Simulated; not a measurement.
# Magnetic state of CrCuO2 from several starts, part 2 of 2

Aim: find out whether CrCuO2 carries moments, and which collinear order costs least.

Plane-wave spin-polarised DFT; first run at LDA with U = 4.55 eV on Cr d and U = 7.8 eV on Cu d; each input names its own settings.

So far, largest site moment (μB): step 2 (order 1, typed as ferro ++) 2.50; step 3 (run 2 (antiferro q=(0,1/2,1/2) +−−+)) 2.47.

### Step 4. Run 3 (antiferro q=(1/2,1/2,1/2) +−+−)

Level of this step: LDA with U = 4.55 eV on Cr d and U = 7.8 eV on Cu d; plane-wave spin-polarised DFT, collinear, default PAW files, self-consistent single point.

A self-consistent run from these starting moments shows which magnetic state they lead to.

The shells start from the occupation matrices of the lowest run so far, in the hope that the orders share one orbital state.

This order needs a doubled cell of 8 atoms.

This run holds the same structure in another cell (a 5.953 → 11.906 Å, b 11.906 → 11.529 Å, α 14.5 → 14.8°, β 25.3 → 14.5°, γ 28.9 → 14.5°).

Input file input.yaml:

```yaml
crystal:
  lattice:
    - [2.9734, 1.7166932904, 11.4]
    - [0.0, 1.7166932904, 11.4]
    - [1.4867, -0.8583466452, 11.4]
  atoms:
    - { symbol: Cr, position: [0.75, 0.5, 0.5], spin: 3.0 }
    - { symbol: Cr, position: [0.25, 0.5, 0.5], spin: -3.0 }
    - { symbol: Cu, position: [0.0, 0.0, 0.0], spin: 1.0 }
    - { symbol: Cu, position: [0.5, 0.0, 0.0], spin: -1.0 }
    - { symbol: O, position: [0.94604, 0.10792, 0.10792] }
    - { symbol: O, position: [0.44604, 0.10792, 0.10792] }
    - { symbol: O, position: [0.55396, 0.89208, 0.89208] }
    - { symbol: O, position: [0.05396, 0.89208, 0.89208] }
magnetization:
  spin_polarized: true
kpoints:
  mp_grid: { grid: [5, 10, 10] }
hamiltonian:
  xc: lda
  hubbard:
    occupation_matrices:
      a0_more:
        matrix:
          - [0.9892, 0.0, 0.0, 0.0, 0.0]
          - [0.0, 0.586, 0.0, 0.0, -0.309]
          - [0.0, 0.0, 0.586, -0.309, 0.0]
          - [0.0, 0.0, -0.309, 0.75, 0.0]
          - [0.0, -0.309, 0.0, 0.0, 0.75]
      a0_less:
        matrix:
          - [0.0662, 0.0, 0.0, 0.0, 0.0]
          - [0.0, 0.1662, 0.0, 0.0, 0.0711]
          - [0.0, 0.0, 0.1662, 0.0711, 0.0]
          - [0.0, 0.0, 0.0711, 0.1398, 0.0]
          - [0.0, 0.0711, 0.0, 0.0, 0.1398]
      a1_more:
        matrix:
          - [0.9133, 0.0, 0.0, 0.0, 0.0]
          - [0.0, 0.9967, 0.0, 0.0, 0.0]
          - [0.0, 0.0, 0.9967, 0.0, 0.0]
          - [0.0, 0.0, 0.0, 0.9965, 0.0]
          - [0.0, 0.0, 0.0, 0.0, 0.9965]
      a1_less:
        matrix:
          - [0.9126, 0.0, 0.0, 0.0, 0.0]
          - [0.0, 0.9946, 0.0, 0.0, 0.0003]
          - [0.0, 0.0, 0.9946, 0.0003, 0.0]
          - [0.0, 0.0, 0.0003, 0.9965, 0.0]
          - [0.0, 0.0003, 0.0, 0.0, 0.9965]
    sites:
      - { site: 0, l: d, u_eff: 4.55, starting_ns: [{ spin: up, occupation_matrix: a0_more }, { spin: down, occupation_matrix: a0_less }] }
      - { site: 1, l: d, u_eff: 4.55, starting_ns: [{ spin: up, occupation_matrix: a0_less }, { spin: down, occupation_matrix: a0_more }] }
      - { site: 2, l: d, u_eff: 7.8, starting_ns: [{ spin: up, occupation_matrix: a1_more }, { spin: down, occupation_matrix: a1_less }] }
      - { site: 3, l: d, u_eff: 7.8, starting_ns: [{ spin: up, occupation_matrix: a1_less }, { spin: down, occupation_matrix: a1_more }] }
scf:
  occupations: { method: fermi_dirac, width: 0.1 }
  lower_state_search: "off"
checkpoint:
  write: ground.run
  compress: false
  write_wavefunctions: false
  write_every: 100000
```

Command:

```sh
> dft run input.yaml --threads 2 --pin off --max-ram 5120MiB --backend cpu --events-out ev --progress --plain --runs-dir out
```

Numbers of over 12 decimals in the logs are rounded to 6 here.

The program printed:

```text
[...]
Crystal: 8 atoms, lattice volume = 87.286 Å³
Basis set: ecut = 420 eV, 1671 PW (Γ), FFT grids on a1−a3, a2−a3, a3
Bands: 59, of which v1, the nominal top of the filled ones, is band 45 counted from 1 (44 counted from 0)
Symmetry: 6 space group operations
[...]
k-points: 58 of 500 (time reversal used)
[...]
Free energy (F): -21972.335890 eV
[...]
Internal energy: -21972.335888 eV  (E = F + TS)
E sigma→0 (E₀):  -21972.335889 eV
Entropy (-TS):   -0.000001 eV (-0.000 meV/atom)
Fermi energy:    11.324135 eV
[...]
--- Specified on-site occupations, and those of the state reported ---
  electrons in the specified blocks: 28.2678 specified, 28.2673 found
[...]
Occupation matrices written to <dir>
[key lines of the parts left out:]
SCF converged after 14 iterations
Magnetization: 0.0000 μB (45.0000 up, 45.0000 down)
```

The job ended after 25 s (2 threads of Arm Neoverse V1, shared host; peak memory 0.68 GiB; 49 s of CPU time).

Site moment by atom:

```tsv
atom	site moment (μB)
Cr1	2.50
Cr2	-2.50
Cu3	0.00
Cu4	0.00
O5	0.05
O6	-0.05
O7	0.05
O8	-0.05
```

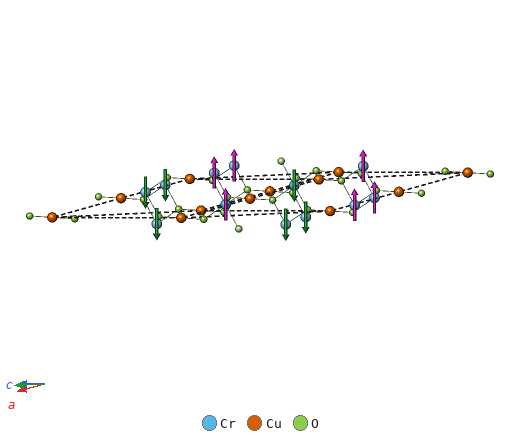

Site moment as arrows, the longest 2.50 μB. Up and down stand for the sign. Arrows give size and sign along the axis of quantisation, drawn up and down the page. The two directions have two colours. Some periodic images of atoms are drawn too.

The run ends antiferromagnetic, with moments up to 2.50 μB; some typed moments fell under 0.15 μB, 0.135 meV an atom below the first run in free energy.

### Step 5. Start 4: antiferro q=(0,0,1/2) +−+−

To compare like with like, the orbital state of the lowest run so far is carried over.

The cell is doubled to 8 atoms to hold this order.

This run holds the same structure in another cell (a 11.906 → 5.953 Å, b 11.529 → 5.953 Å, c 11.529 → 11.906 Å, α 14.8 → 28.9°, β 14.5 → 28.9°, γ 14.5 → 28.9°).

Input file input.yaml:

```yaml
crystal:
  lattice:
    - [1.4867, 0.8583466452, 5.7]
    - [-1.4867, 0.8583466452, 5.7]
    - [0.0, -3.4333865808, 11.4]
  atoms:
    - { symbol: Cr, position: [0.5, 0.5, 0.25], spin: 3.0 }
    - { symbol: Cr, position: [0.5, 0.5, 0.75], spin: -3.0 }
    - { symbol: Cu, position: [0.0, 0.0, 0.0], spin: 1.0 }
    - { symbol: Cu, position: [0.0, 0.0, 0.5], spin: -1.0 }
    - { symbol: O, position: [0.10792, 0.10792, 0.05396] }
    - { symbol: O, position: [0.10792, 0.10792, 0.55396] }
    - { symbol: O, position: [0.89208, 0.89208, 0.44604] }
    - { symbol: O, position: [0.89208, 0.89208, 0.94604] }
magnetization:
  spin_polarized: true
kpoints:
  mp_grid: { grid: [10, 10, 5] }
hamiltonian:
  xc: lda
  hubbard:
    occupation_matrices:
      a0_more:
        matrix:
          - [0.9891, 0.0, 0.0, 0.0, 0.0]
          - [0.0, 0.5855, 0.0, 0.0, -0.3092]
          - [0.0, 0.0, 0.5855, -0.3092, 0.0]
          - [0.0, 0.0, -0.3092, 0.75, 0.0]
          - [0.0, -0.3092, 0.0, 0.0, 0.75]
      a0_less:
        matrix:
          - [0.0664, 0.0, 0.0, 0.0, 0.0]
          - [0.0, 0.1663, 0.0, 0.0, 0.0712]
          - [0.0, 0.0, 0.1663, 0.0712, 0.0]
          - [0.0, 0.0, 0.0712, 0.14, 0.0]
          - [0.0, 0.0712, 0.0, 0.0, 0.14]
      a1_more:
        matrix:
          - [0.9129, 0.0, 0.0, 0.0, 0.0]
          - [0.0, 0.9956, 0.0, 0.0, 0.0002]
          - [0.0, 0.0, 0.9956, 0.0002, 0.0]
          - [0.0, 0.0, 0.0002, 0.9965, 0.0]
          - [0.0, 0.0002, 0.0, 0.0, 0.9965]
      a1_less:
        matrix:
          - [0.9129, 0.0, 0.0, 0.0, 0.0]
          - [0.0, 0.9956, 0.0, 0.0, 0.0002]
          - [0.0, 0.0, 0.9956, 0.0002, 0.0]
          - [0.0, 0.0, 0.0002, 0.9965, 0.0]
          - [0.0, 0.0002, 0.0, 0.0, 0.9965]
    sites:
      - { site: 0, l: d, u_eff: 4.55, starting_ns: [{ spin: up, occupation_matrix: a0_more }, { spin: down, occupation_matrix: a0_less }] }
      - { site: 1, l: d, u_eff: 4.55, starting_ns: [{ spin: up, occupation_matrix: a0_less }, { spin: down, occupation_matrix: a0_more }] }
      - { site: 2, l: d, u_eff: 7.8, starting_ns: [{ spin: up, occupation_matrix: a1_more }, { spin: down, occupation_matrix: a1_less }] }
      - { site: 3, l: d, u_eff: 7.8, starting_ns: [{ spin: up, occupation_matrix: a1_less }, { spin: down, occupation_matrix: a1_more }] }
scf:
  occupations: { method: fermi_dirac, width: 0.1 }
  lower_state_search: "off"
checkpoint:
  write: ground.run
  compress: false
  write_wavefunctions: false
  write_every: 100000
```

The program printed:

```text
[...]
Crystal: 8 atoms, lattice volume = 87.286 Å³
Basis set: ecut = 420 eV, 1683 PW (Γ), FFT grids on a1−a2, a2, −a1−a2+a3
Bands: 59, of which v1, the nominal top of the filled ones, is band 45 counted from 1 (44 counted from 0)
Symmetry: 2 space group operations
[...]
k-points: 141 of 500 (time reversal used)
[...]
Free energy (F): -21972.307988 eV
[...]
Internal energy: -21972.307987 eV  (E = F + TS)
E sigma→0 (E₀):  -21972.307987 eV
Entropy (-TS):   -0.000001 eV (-0.000 meV/atom)
Fermi energy:    11.325386 eV
[...]
--- Specified on-site occupations, and those of the state reported ---
  electrons in the specified blocks: 28.2666 specified, 28.2640 found
[...]
Occupation matrices written to <dir>
[key lines of the parts left out:]
SCF converged after 16 iterations
Magnetization: 0.0000 μB (45.0000 up, 45.0000 down)
```

Wall time 73 s (2 threads); peak memory 1.2 GiB; 2.3 min of CPU time.

The run ends antiferromagnetic, with moments up to 2.47 μB; some typed moments fell under 0.15 μB, 3.35 meV an atom above the first run in free energy.

### Step 6. Run 5 (antiferro q=(0,1/2,1/2) +−+−)

The shells start from the occupation matrices of the lowest run so far, in the hope that the orders share one orbital state.

The cell is doubled to 8 atoms to hold this order.

input.yaml, as its differences from that of step 5:

```diff
@@ -3,13 +3,13 @@
     - [1.4867, 0.8583466452, 5.7]
-    - [-1.4867, 0.8583466452, 5.7]
-    - [0.0, -3.4333865808, 11.4]
+    - [-2.9734, 1.7166932904, 11.4]
+    - [-1.4867, -0.8583466452, 11.4]
   atoms:
-    - { symbol: Cr, position: [0.5, 0.5, 0.25], spin: 3.0 }
-    - { symbol: Cr, position: [0.5, 0.5, 0.75], spin: -3.0 }
+    - { symbol: Cr, position: [0.5, 0.0, 0.5], spin: 3.0 }
+    - { symbol: Cr, position: [0.5, 0.5, 0.5], spin: -3.0 }
     - { symbol: Cu, position: [0.0, 0.0, 0.0], spin: 1.0 }
-    - { symbol: Cu, position: [0.0, 0.0, 0.5], spin: -1.0 }
-    - { symbol: O, position: [0.10792, 0.10792, 0.05396] }
-    - { symbol: O, position: [0.10792, 0.10792, 0.55396] }
-    - { symbol: O, position: [0.89208, 0.89208, 0.44604] }
-    - { symbol: O, position: [0.89208, 0.89208, 0.94604] }
+    - { symbol: Cu, position: [0.0, 0.5, 0.0], spin: -1.0 }
+    - { symbol: O, position: [0.10792, 0.0, 0.10792] }
+    - { symbol: O, position: [0.10792, 0.5, 0.10792] }
+    - { symbol: O, position: [0.89208, 0.0, 0.89208] }
+    - { symbol: O, position: [0.89208, 0.5, 0.89208] }
 magnetization:
@@ -17,3 +17,3 @@
 kpoints:
-  mp_grid: { grid: [10, 10, 5] }
+  mp_grid: { grid: [10, 5, 10] }
 hamiltonian:
```

The program printed:

```text
[...]
Crystal: 8 atoms, lattice volume = 87.286 Å³
Basis set: ecut = 420 eV, 1667 PW (Γ), FFT grids on a1, a2−a3, −2a1+a3
Bands: 59, of which v1, the nominal top of the filled ones, is band 45 counted from 1 (44 counted from 0)
Symmetry: 4 space group operations
[...]
k-points: 156 of 500
[...]
Starting moments: Σ|m| = 8 μB on 4 of 8 sites
[...]
Free energy (F): -21972.308029 eV
[...]
Internal energy: -21972.308028 eV  (E = F + TS)
E sigma→0 (E₀):  -21972.308029 eV
Entropy (-TS):   -0.000001 eV (-0.000 meV/atom)
Fermi energy:    11.337061 eV
[...]
--- Specified on-site occupations, and those of the state reported ---
  electrons in the specified blocks: 28.2666 specified, 28.2639 found
[...]
Occupation matrices written to <dir>
[key lines of the parts left out:]
SCF converged after 15 iterations
Magnetization: 0.0000 μB (45.0000 up, 45.0000 down)
```

It took 40 s on 2 threads; peak memory 1.3 GiB; 78 s of CPU time.

The run ends antiferromagnetic, with moments up to 2.47 μB; some typed moments fell under 0.15 μB, 3.35 meV an atom above the first run in free energy.

### Step 7. Order 6, typed as ferri +−

To compare like with like, the orbital state of the lowest run so far is carried over.

Input file input.yaml:

```yaml
crystal:
  lattice:
    - [1.4867, 0.8583466452, 5.7]
    - [-1.4867, 0.8583466452, 5.7]
    - [0.0, -1.7166932904, 5.7]
  atoms:
    - { symbol: Cr, position: [0.5, 0.5, 0.5], spin: 3.0 }
    - { symbol: Cu, position: [0.0, 0.0, 0.0], spin: -1.0 }
    - { symbol: O, position: [0.10792, 0.10792, 0.10792] }
    - { symbol: O, position: [0.89208, 0.89208, 0.89208] }
magnetization:
  spin_polarized: true
kpoints:
  mp_grid: { grid: [10, 10, 10] }
hamiltonian:
  xc: lda
  hubbard:
    occupation_matrices:
      a0_more:
        matrix:
          - [0.9891, 0.0, 0.0, 0.0, 0.0]
          - [0.0, 0.5855, 0.0, 0.0, -0.3092]
          - [0.0, 0.0, 0.5855, -0.3092, 0.0]
          - [0.0, 0.0, -0.3092, 0.75, 0.0]
          - [0.0, -0.3092, 0.0, 0.0, 0.75]
      a0_less:
        matrix:
          - [0.0664, 0.0, 0.0, 0.0, 0.0]
          - [0.0, 0.1663, 0.0, 0.0, 0.0712]
          - [0.0, 0.0, 0.1663, 0.0712, 0.0]
          - [0.0, 0.0, 0.0712, 0.14, 0.0]
          - [0.0, 0.0712, 0.0, 0.0, 0.14]
      a1_more:
        matrix:
          - [0.9129, 0.0, 0.0, 0.0, 0.0]
          - [0.0, 0.9956, 0.0, 0.0, 0.0002]
          - [0.0, 0.0, 0.9956, 0.0002, 0.0]
          - [0.0, 0.0, 0.0002, 0.9965, 0.0]
          - [0.0, 0.0002, 0.0, 0.0, 0.9965]
      a1_less:
        matrix:
          - [0.9129, 0.0, 0.0, 0.0, 0.0]
          - [0.0, 0.9956, 0.0, 0.0, 0.0002]
          - [0.0, 0.0, 0.9956, 0.0002, 0.0]
          - [0.0, 0.0, 0.0002, 0.9965, 0.0]
          - [0.0, 0.0002, 0.0, 0.0, 0.9965]
    sites:
      - { site: 0, l: d, u_eff: 4.55, starting_ns: [{ spin: up, occupation_matrix: a0_more }, { spin: down, occupation_matrix: a0_less }] }
      - { site: 1, l: d, u_eff: 7.8, starting_ns: [{ spin: up, occupation_matrix: a1_less }, { spin: down, occupation_matrix: a1_more }] }
scf:
  occupations: { method: fermi_dirac, width: 0.1 }
  lower_state_search: "off"
checkpoint:
  write: ground.run
  compress: false
  write_wavefunctions: false
  write_every: 100000
```

The program printed:

```text
[...]
Crystal: 4 atoms, lattice volume = 43.643 Å³
Basis set: ecut = 420 eV, 817 PW (Γ), FFT grids on a1−a3, a2−a3, a3
Bands: 30, of which v1, the nominal top of the filled ones, is band 23 counted from 1 (22 counted from 0)
Symmetry: 12 space group operations
[...]
k-points: 116 of 1000
[...]
Starting moments: Σ|m| = 4 μB on 2 of 4 sites
[...]
Free energy (F): -10986.167406 eV
[...]
Internal energy: -10986.167405 eV  (E = F + TS)
E sigma→0 (E₀):  -10986.167405 eV
Entropy (-TS):   -0.000001 eV (-0.000 meV/atom)
Fermi energy:    11.296780 eV
[...]
--- Specified on-site occupations, and those of the state reported ---
  electrons in the specified blocks: 14.1333 specified, 14.1340 found
[...]
Occupation matrices written to <dir>
[key lines of the parts left out:]
SCF converged after 14 iterations
Magnetization: 3.0000 μB (24.0000 up, 21.0000 down)
```

The job ended after 13 s (2 threads; peak memory 0.53 GiB; 26 s of CPU time).

The run ends ferromagnetic, with moments up to 2.50 μB; some typed moments fell under 0.15 μB.

### Step 8. Order 7, typed as ferro ++

An open shell under U can end in several orbital states, so this order is run again from the occupation matrices of the lowest run so far.

input.yaml, as its differences from that of step 7:

```diff
@@ -7,3 +7,3 @@
     - { symbol: Cr, position: [0.5, 0.5, 0.5], spin: 3.0 }
-    - { symbol: Cu, position: [0.0, 0.0, 0.0], spin: -1.0 }
+    - { symbol: Cu, position: [0.0, 0.0, 0.0], spin: 1.0 }
     - { symbol: O, position: [0.10792, 0.10792, 0.10792] }
@@ -48,3 +48,3 @@
       - { site: 0, l: d, u_eff: 4.55, starting_ns: [{ spin: up, occupation_matrix: a0_more }, { spin: down, occupation_matrix: a0_less }] }
-      - { site: 1, l: d, u_eff: 7.8, starting_ns: [{ spin: up, occupation_matrix: a1_less }, { spin: down, occupation_matrix: a1_more }] }
+      - { site: 1, l: d, u_eff: 7.8, starting_ns: [{ spin: up, occupation_matrix: a1_more }, { spin: down, occupation_matrix: a1_less }] }
 scf:
```

The program printed:

```text
[...]
Crystal: 4 atoms, lattice volume = 43.643 Å³
Basis set: ecut = 420 eV, 817 PW (Γ), FFT grids on a1−a3, a2−a3, a3
Bands: 30, of which v1, the nominal top of the filled ones, is band 23 counted from 1 (22 counted from 0)
Symmetry: 12 space group operations
[...]
k-points: 116 of 1000
[...]
Starting moments: Σ|m| = 4 μB on 2 of 4 sites
[...]
Free energy (F): -10986.167406 eV
[...]
Internal energy: -10986.167405 eV  (E = F + TS)
E sigma→0 (E₀):  -10986.167405 eV
Entropy (-TS):   -0.000001 eV (-0.000 meV/atom)
Fermi energy:    11.296688 eV
[...]
--- Specified on-site occupations, and those of the state reported ---
  electrons in the specified blocks: 14.1333 specified, 14.1340 found
[...]
Occupation matrices written to <dir>
[key lines of the parts left out:]
SCF converged after 14 iterations
Magnetization: 3.0000 μB (24.0000 up, 21.0000 down)
```

Elapsed: 13 s, on 2 threads; peak memory 0.53 GiB.

The run ends ferromagnetic, with moments up to 2.50 μB; some typed moments fell under 0.15 μB.

It ends on the same state as the earlier run of this order.

### Step 9. Start 8: antiferro q=(0,1/2,1/2) +−−+

The same order again, its shells started from the orbital state of the lowest run.

input.yaml, as its differences from that of step 8:

```diff
@@ -3,9 +3,13 @@
     - [1.4867, 0.8583466452, 5.7]
-    - [-1.4867, 0.8583466452, 5.7]
-    - [0.0, -1.7166932904, 5.7]
+    - [-2.9734, 1.7166932904, 11.4]
+    - [-1.4867, -0.8583466452, 11.4]
   atoms:
-    - { symbol: Cr, position: [0.5, 0.5, 0.5], spin: 3.0 }
-    - { symbol: Cu, position: [0.0, 0.0, 0.0], spin: 1.0 }
-    - { symbol: O, position: [0.10792, 0.10792, 0.10792] }
-    - { symbol: O, position: [0.89208, 0.89208, 0.89208] }
+    - { symbol: Cr, position: [0.5, 0.0, 0.5], spin: 3.0 }
+    - { symbol: Cr, position: [0.5, 0.5, 0.5], spin: -3.0 }
+    - { symbol: Cu, position: [0.0, 0.0, 0.0], spin: -1.0 }
+    - { symbol: Cu, position: [0.0, 0.5, 0.0], spin: 1.0 }
+    - { symbol: O, position: [0.10792, 0.0, 0.10792] }
+    - { symbol: O, position: [0.10792, 0.5, 0.10792] }
+    - { symbol: O, position: [0.89208, 0.0, 0.89208] }
+    - { symbol: O, position: [0.89208, 0.5, 0.89208] }
 magnetization:
@@ -13,3 +17,3 @@
 kpoints:
-  mp_grid: { grid: [10, 10, 10] }
+  mp_grid: { grid: [10, 5, 10] }
 hamiltonian:
@@ -48,3 +52,5 @@
       - { site: 0, l: d, u_eff: 4.55, starting_ns: [{ spin: up, occupation_matrix: a0_more }, { spin: down, occupation_matrix: a0_less }] }
-      - { site: 1, l: d, u_eff: 7.8, starting_ns: [{ spin: up, occupation_matrix: a1_more }, { spin: down, occupation_matrix: a1_less }] }
+      - { site: 1, l: d, u_eff: 4.55, starting_ns: [{ spin: up, occupation_matrix: a0_less }, { spin: down, occupation_matrix: a0_more }] }
+      - { site: 2, l: d, u_eff: 7.8, starting_ns: [{ spin: up, occupation_matrix: a1_less }, { spin: down, occupation_matrix: a1_more }] }
+      - { site: 3, l: d, u_eff: 7.8, starting_ns: [{ spin: up, occupation_matrix: a1_more }, { spin: down, occupation_matrix: a1_less }] }
 scf:
```

The program printed:

```text
[...]
Crystal: 8 atoms, lattice volume = 87.286 Å³
Basis set: ecut = 420 eV, 1667 PW (Γ), FFT grids on a1, a2−a3, −2a1+a3
Bands: 59, of which v1, the nominal top of the filled ones, is band 45 counted from 1 (44 counted from 0)
Symmetry: 4 space group operations
[...]
k-points: 156 of 500
[...]
Starting moments: Σ|m| = 8 μB on 4 of 8 sites
[...]
Free energy (F): -21972.308029 eV
[...]
Internal energy: -21972.308028 eV  (E = F + TS)
E sigma→0 (E₀):  -21972.308029 eV
Entropy (-TS):   -0.000001 eV (-0.000 meV/atom)
Fermi energy:    11.337083 eV
[...]
--- Specified on-site occupations, and those of the state reported ---
  electrons in the specified blocks: 28.2666 specified, 28.2639 found
[...]
Occupation matrices written to <dir>
[key lines of the parts left out:]
SCF converged after 17 iterations
Magnetization: 0.0000 μB (45.0000 up, 45.0000 down)
```

The job ended after 56 s (2 threads; peak memory 1.3 GiB; 1.7 min of CPU time).

The run ends antiferromagnetic, with moments up to 2.47 μB; some typed moments fell under 0.15 μB, 3.35 meV an atom above the first run in free energy.

It ends on the same state as the earlier run of this order.

### Step 10. Energies of the orders

Lowest of the starts tried; no proof of the ground state; magnetic atoms are those with over 0.25 μB in the lowest state with moments; «order kept» is no where a typed moment turned over or fell under 0.15 μB. Ranking, by row:

```tsv
typed order	final state	order kept	energy over the lowest (meV an atom)	energy (meV a magnetic atom)	largest moment (μB)	net moment (μB a cell)	atoms
antiferro q=(1/2,1/2,1/2) +-+-	antiferromagnetic	no	0	0	2.5	0	8
ferro ++	ferromagnetic	no	0.135	0.539	2.501	3	4
ferri +-	ferromagnetic	no	0.135	0.539	2.501	3	4
antiferro q=(0,1/2,1/2) +-+-	antiferromagnetic	no	3.483	13.93	2.471	0	8
antiferro q=(0,1/2,1/2) +--+	antiferromagnetic	no	3.483	13.93	2.471	0	8
antiferro q=(0,0,1/2) +-+-	antiferromagnetic	no	3.488	13.95	2.471	0	8
```

### Step 11. What came out

| Item | Value |
| --- | --- |
| lowest state found | antiferromagnetic (typed antiferro q=(1/2,1/2,1/2) +−+−) |
| largest site moment in that state | 2.50 μB |
| net moment a cell in that state | 0 μB |
| next state | ferromagnetic, 0.539 meV a magnetic atom higher |

Of the runs that finished, the antiferromagnetic state from the start «antiferro q=(1/2,1/2,1/2) +−+−» lies lowest, with moments up to 2.50 μB, 0.54 meV a magnetic atom below the next, a ferromagnetic state. The two lowest states lie so close that the mesh, the functional or spin–orbit coupling could swap them.

What this leaves open: Only the starts of this study were tried, which is no proof of the ground state: further patterns and wavevectors are not in the ranking. The cell is a database entry; whether it is the phase that this substance takes at low temperature was not checked, so the results belong to this structure alone. The program's own search for lower states was off in the run that this rests on.

[Logs and program files are shortened in this print: banners, set-up blocks, solver, clock and traceback lines can be left out without a mark of their own.]

[Logs are printed without paths, hosts, clocks, repeated set-up lines and the standing remarks that a program may print on its own settings, such as how far it seeks lower states.]

[Hosts, paths, dates, database ids (printed as entryN), source tags and the programs' standing remarks are cut or masked in the printed files.]

[Where a cell is said to come from a database of computed structures, the database is the Materials Project.]
